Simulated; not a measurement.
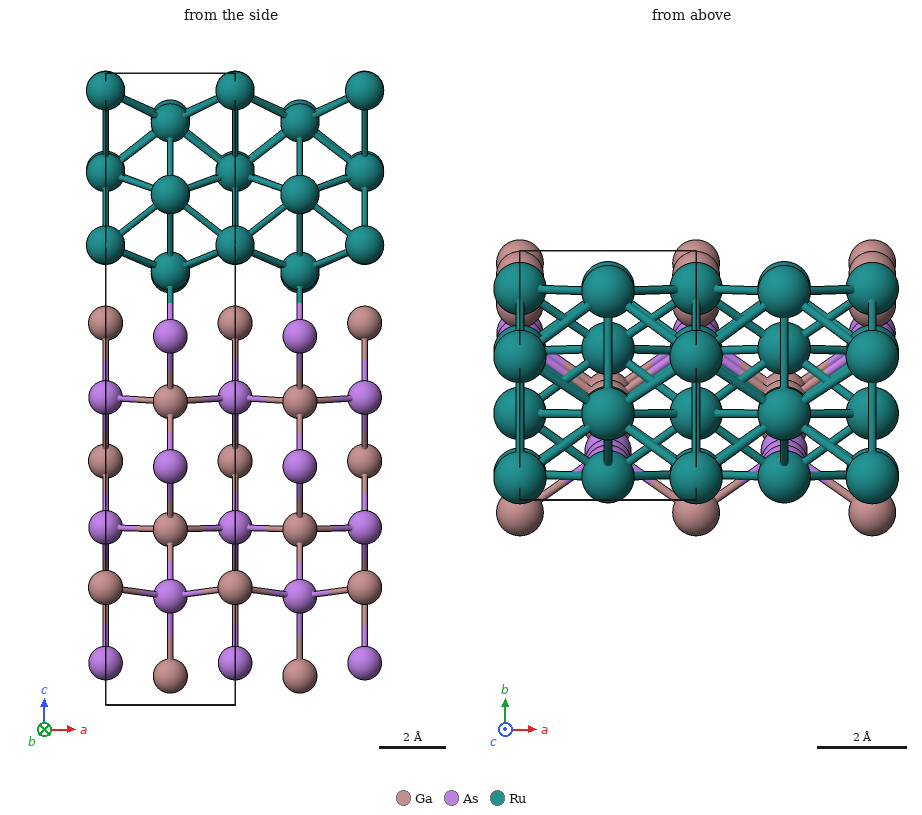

A ball-and-stick picture of a periodic stack of two materials, seen from the side and from above; the box is the simulation cell in a reduced setting, and 2×1 cells are drawn in the plane (a layer on the cell's face shows at both ends).

Question: Name the layers and the planes on which they meet.

Answer: GaAs (1 1 0) (F-43m, 12 atoms) and Ru (1 0 0) (P6_3/mmc, 12 atoms).

Question: Give the in-plane cell and the period of the stack.

Answer: The in-plane vectors are 3.96 and 5.60 Å long, those of GaAs, to which Ru is strained; the stack repeats after 19.3 Å.

The atoms and the stacking vector were relaxed with DFT LDA, scalar-relativistic, plane waves, PAW, the in-plane cell held. The two parents, named as they started, are listed structures, not always the stable forms, and thin layers can change their stacking on relaxation.

The LDA cell relaxation behind this (24 atoms in its input) took 26 min of wall time on 4 threads of Intel Xeon 6975P-C (Granite Rapids), with a peak memory of 3.9 GiB. The host was shared, so the time is rough. The program was a development build.
